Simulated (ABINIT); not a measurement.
# LiHF2 (C2/m): G0W0 in ABINIT against the wavefunction cutoff in GW, part 2 of 2

How does the gap of LiHF2 (C2/m) converge in the wavefunction cutoff in GW?

ABINIT 10.8.3; PBEsol and many-body steps on it, plane waves. Known limits of the many-body steps: not at the basis limit; coarse k mesh.

So far. Step 2 (Screening, 4×4×2 mesh, 22 bands, screening to 106.1 eV): Local fields lower ε∞ by 4 %. On a Γ-centred mesh this coarse the value itself is usually too large, while a short band sum pulls it down. Step 5 (18 Ha): The gap on the mesh goes from 8.41 eV to 12.74 eV, a correction of +4.33 eV.

## (6) Screening, 4×4×2 mesh, 22 bands, screening to 106.1 eV

This step: RPA screening on PBEsol, plane waves, norm-conserving pseudopotentials.

Contents of run.abi:

```
acell 3*1.0 Angstrom
rprim 
  2.547496000000 -1.534899000000 0.000000000000
  2.547496000000 1.534899000000 0.000000000000
  -2.526944000000 -0.000000000000 4.201520000000
ntypat 3
znucl 3 1 9
natom 4
typat 1 2 3 3
xred 
  0.000000000000 0.000000000000 0.000000000000
  0.000000000000 0.000000000000 0.500000000000
  0.209803000000 0.209803000000 0.750702000000
  0.790197000000 0.790197000000 0.249298000000
pp_dirpath "pseudos"
pseudos "Li.upf, H.upf, F.upf"
ecut 36
ngkpt 4 4 2
nshiftk 1
shiftk 0 0 0
kptopt 1
chksymbreak 0
istwfk *1
occopt 1
irdwfk 1
optdriver 3
nband 22
ecuteps 3.9
inclvkb 2
awtr 1
symchi 1
ecutwfn 27
indata_prefix "in"
outdata_prefix "out"
tmpdata_prefix "tmp"
```

The run is started by

```sh
$ OMP_NUM_THREADS=1 mpirun -n 4 abinit run.abi > log
```

The log of the run:

```text
.Version 10.8.3 of ABINIT. v10.8.2 released Aug 2026.

 Symmetries : space group C2/m (# 12); Bravais mC (1-face-center monocl.)
[... echo of the input left out ...]
== DATASET  1 ==================================================================
-   mpi_nproc: 4, omp_nthreads: 1 (-1 if OMP is not activated)

--- !DatasetInfo
iteration_state: {dtset: 1, }
dimensions: {natom: 4, nkpt: 14, mband: 22, nsppol: 1, nspinor: 1, nspden: 1, mpw: 1506, }
cutoff_energies: {ecut:  27.0, pawecutdg:  -1.0, }
[...]
--------------------------------------------------------------------------------
[... chi0 elements left out ...]
 For q-point:  0.000010 0.000020 0.000030
  dielectric constant =   2.0238
  dielectric constant without local fields =   2.1039

  Average fulfillment of the sum rule on Im[epsilon] for q-point    1 :     20.96  [%]
[... wings left out ...]
  q-point number  2        q = ( 0.250000, 0.000000, 0.000000) [r.l.u.]
--------------------------------------------------------------------------------
[... chi0 elements left out ...]
  Average fulfillment of the sum rule on Im[epsilon] for q-point    2 :     32.90  [%]

 [... 12 further q-points ...]
```

Run time: 3.2 s. Hardware: 4 MPI ranks of Arm Neoverse V2, shared host; peak memory 0.35 GiB; 12 s of CPU time.

This step gave:

- ε∞ with local fields, on this mesh, along the program's q direction: 2.024
- the same without local fields: 2.104
- plasma frequency: 27.48 eV
- plane waves in the screening matrix: 89

## (7) 27 Ha

This step: G0W0 on PBEsol, plane waves, norm-conserving pseudopotentials.

run.abi: that of step 6 with these lines changed.

```diff
@@ -25,8 +25,17 @@
 irdwfk 1
-optdriver 3
+optdriver 4
 nband 22
+gwcalctyp 0
+ecutsigx 27
+symsigma 1
+nkptgw 2
+kptgw 
+  0.0000000000 0.0000000000 0.5000000000
+  0.0000000000 0.0000000000 0.0000000000
+bdgw 
+  8 11
+  8 11
 ecuteps 3.9
-inclvkb 2
-awtr 1
-symchi 1
+irdscr 1
+ppmodel 1
 ecutwfn 27
```

The log of the run:

```text
.Version 10.8.3 of ABINIT. v10.8.2 released Aug 2026.

 Symmetries : space group C2/m (# 12); Bravais mC (1-face-center monocl.)
[... echo of the input left out ...]
== DATASET  1 ==================================================================
-   mpi_nproc: 4, omp_nthreads: 1 (-1 if OMP is not activated)

--- !DatasetInfo
iteration_state: {dtset: 1, }
dimensions: {natom: 4, nkpt: 14, mband: 22, nsppol: 1, nspinor: 1, nspden: 1, mpw: 1506, }
cutoff_energies: {ecut:  27.0, pawecutdg:  -1.0, }
[...]
Band     E0 <VxcDFT>   SigX SigC(E0)      Z dSigC/dE  Sig(E)    E-E0       E
[...]
10   5.807 -10.772  -6.120  -2.265   0.900  -0.111  -8.623   2.149   7.956
       11  10.146  -8.553  -3.432  -2.444   0.905  -0.105  -6.130   2.422  12.569

== END DATASET(S) ==============================================================
================================================================================

 -outvars: echo values of variables after computation  --------
           etotal      0.0000000000E+00
            nband          22
             nkpt          14
          spgroup          12
 [... the other variables as echoed above ...]

 Calculation completed.
```

Wall time 2.1 s (4 MPI ranks); peak memory 0.1 GiB; 7.9 s of CPU time.

This step gave:

| Item | Value |
| --- | --- |
| G0W0 gap on the points computed | 12.85 eV |
| starting gap on the mesh | 8.408 eV |
| k of the valence top | 0, 0, 0 |
| k of the conduction bottom | 0, 0, 0 |
| least direct G0W0 gap on the computed points | 12.85 eV |

Against the run before, the gap moves by +0.103 eV.

## (8) Screening, 4×4×2 mesh, 22 bands, screening to 106.1 eV

This step: RPA screening on PBEsol, plane waves, norm-conserving pseudopotentials.

run.abi: that of step 7 with these lines changed.

```diff
@@ -25,18 +25,8 @@
 irdwfk 1
-optdriver 4
+optdriver 3
 nband 22
-gwcalctyp 0
-ecutsigx 27
-symsigma 1
-nkptgw 2
-kptgw 
-  0.0000000000 0.0000000000 0.5000000000
-  0.0000000000 0.0000000000 0.0000000000
-bdgw 
-  8 11
-  8 11
 ecuteps 3.9
-irdscr 1
-ppmodel 1
-ecutwfn 27
+inclvkb 2
+awtr 1
+symchi 1
 indata_prefix "in"
```

The log of the run:

```text
.Version 10.8.3 of ABINIT. v10.8.2 released Aug 2026.

 Symmetries : space group C2/m (# 12); Bravais mC (1-face-center monocl.)
[... echo of the input left out ...]
== DATASET  1 ==================================================================
-   mpi_nproc: 4, omp_nthreads: 1 (-1 if OMP is not activated)

--- !DatasetInfo
iteration_state: {dtset: 1, }
dimensions: {natom: 4, nkpt: 14, mband: 22, nsppol: 1, nspinor: 1, nspden: 1, mpw: 2327, }
cutoff_energies: {ecut:  36.0, pawecutdg:  -1.0, }
[...]
--------------------------------------------------------------------------------
[... chi0 elements left out ...]
 For q-point:  0.000010 0.000020 0.000030
  dielectric constant =   2.0211
  dielectric constant without local fields =   2.1010

  Average fulfillment of the sum rule on Im[epsilon] for q-point    1 :     20.97  [%]
[... wings left out ...]
  q-point number  2        q = ( 0.250000, 0.000000, 0.000000) [r.l.u.]
--------------------------------------------------------------------------------
[... chi0 elements left out ...]
  Average fulfillment of the sum rule on Im[epsilon] for q-point    2 :     32.91  [%]

 [... 12 further q-points ...]
```

It took 3.8 s on 4 MPI ranks; peak memory 0.42 GiB.

Numbers from this step:

```yaml
eps_infinity_with_local_fields_on_this_mesh_along_the_program_s_q_direction: 2.021
the_same_without_local_fields: 2.101
plasma_frequency: 27.48 eV
plane_waves_in_the_screening_matrix: 89
```

## (9) 36 Ha

This step: G0W0 on PBEsol, plane waves, norm-conserving pseudopotentials.

run.abi: that of step 8 with these lines changed.

```diff
@@ -25,8 +25,17 @@
 irdwfk 1
-optdriver 3
+optdriver 4
 nband 22
+gwcalctyp 0
+ecutsigx 36
+symsigma 1
+nkptgw 2
+kptgw 
+  0.0000000000 0.0000000000 0.5000000000
+  0.0000000000 0.0000000000 0.0000000000
+bdgw 
+  8 11
+  8 11
 ecuteps 3.9
-inclvkb 2
-awtr 1
-symchi 1
+irdscr 1
+ppmodel 1
 indata_prefix "in"
```

The log of the run:

```text
.Version 10.8.3 of ABINIT. v10.8.2 released Aug 2026.

 Symmetries : space group C2/m (# 12); Bravais mC (1-face-center monocl.)
[... echo of the input left out ...]
== DATASET  1 ==================================================================
-   mpi_nproc: 4, omp_nthreads: 1 (-1 if OMP is not activated)

--- !DatasetInfo
iteration_state: {dtset: 1, }
dimensions: {natom: 4, nkpt: 14, mband: 22, nsppol: 1, nspinor: 1, nspden: 1, mpw: 2327, }
cutoff_energies: {ecut:  36.0, pawecutdg:  -1.0, }
[...]
Band     E0 <VxcDFT>   SigX SigC(E0)      Z dSigC/dE  Sig(E)    E-E0       E
[...]
10   5.807 -10.780  -6.129  -2.263   0.900  -0.111  -8.631   2.150   7.957
       11  10.146  -8.563  -3.435  -2.443   0.905  -0.105  -6.132   2.431  12.577

== END DATASET(S) ==============================================================
================================================================================

 -outvars: echo values of variables after computation  --------
           etotal      0.0000000000E+00
            nband          22
             nkpt          14
          spgroup          12
 [... the other variables as echoed above ...]

 Calculation completed.
```

Elapsed: 2.3 s, on 4 MPI ranks; peak memory 0.11 GiB.

Numbers from this step:

- G0W0 gap on the points computed: 12.88 eV
- starting gap on the mesh: 8.408 eV
- k of the valence top: 0, 0, 0
- k of the conduction bottom: 0, 0, 0
- least direct G0W0 gap on the computed points: 12.88 eV

Against the run before, the gap moves by +0.039 eV.

## (10) The runs together

Times are wall times on 4 MPI ranks of Arm Neoverse V2, shared host, good to a factor of about two. A run's time includes the screening step that it read.

| run | mesh | bands | screening cutoff (eV) | DFT gap (eV) | gap on the mesh (eV) | direct (eV) | ε∞ used | time |
| --- | --- | --- | --- | --- | --- | --- | --- | --- |
| 10.8 Ha | 4×4×2 | 22 | 106.1 | 8.408 | 12.418 | 12.418 | 2.11 | 4 s |
| 18 Ha | 4×4×2 | 22 | 106.1 | 8.408 | 12.742 | 12.742 | 2.05 | 4.7 s |
| 27 Ha | 4×4×2 | 22 | 106.1 | 8.408 | 12.845 | 12.845 | 2.02 | 5.2 s |
| 36 Ha | 4×4×2 | 22 | 106.1 | 8.408 | 12.884 | 12.884 | 2.02 | 6.1 s |

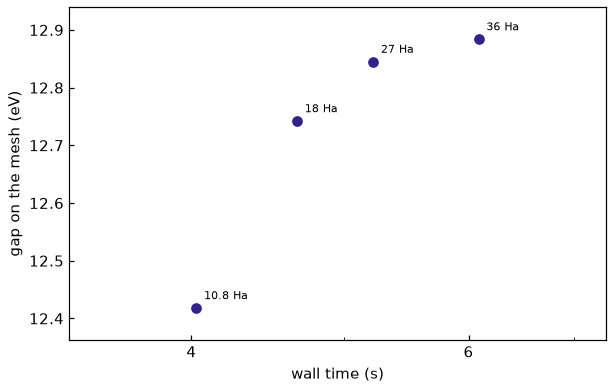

Result against wall time.

## (11) Results

| Item | Value |
| --- | --- |
| 10.8 Ha | 12.418 eV |
| 18 Ha | 12.742 eV |
| 27 Ha | 12.845 eV |
| 36 Ha | 12.884 eV |
| known limits | not at the basis limit; coarse k mesh |

What this shows: The setting moved: wavefunction cutoff in GW. From 10.8 Ha to 36 Ha the gap moves by +0.47 eV. The last step still moves it by +0.039 eV. Bands and screening cutoff are coupled, so a series along one setting does not show full convergence. The exchange cutoff follows the wavefunction cutoff here. Bands and cutoff are finite, so the gap is not at the basis limit. The miss can reach some tenths of an eV and take either sign; the mesh is an error of its own. In the G0W0 runs levels were corrected at 2 k points alone, so a gap called «on the mesh» is the least over those, and an edge elsewhere would be missed. The 4×4×2 mesh is coarse for this cell, which bears on the long-range parts of exchange and screening.

[Paths, hosts, dates, memory and timing lines, banners, echoed tables and standing remarks are left out of the program output.]

[Logs are printed without paths, hosts, clocks, repeated set-up lines and the standing remarks that a program may print on its own settings, such as how far it seeks lower states.]

[Runs of the session that timed out or met a known fault of the program may be left out.]

[Hosts, paths, dates, database ids (printed as entryN), source tags and the programs' standing remarks are cut or masked in the printed files.]

[G0W0 gaps are taken among the corrected bands and points alone; a level outside them can change the order at an edge.]

[Where the unnamed code stands beside ABINIT at settings called matched, ABINIT's density can come from a denser mesh and the files from another edition; pairs whose starting gaps differed by over 0.03 eV were left out, so agreement reads better than it is.]
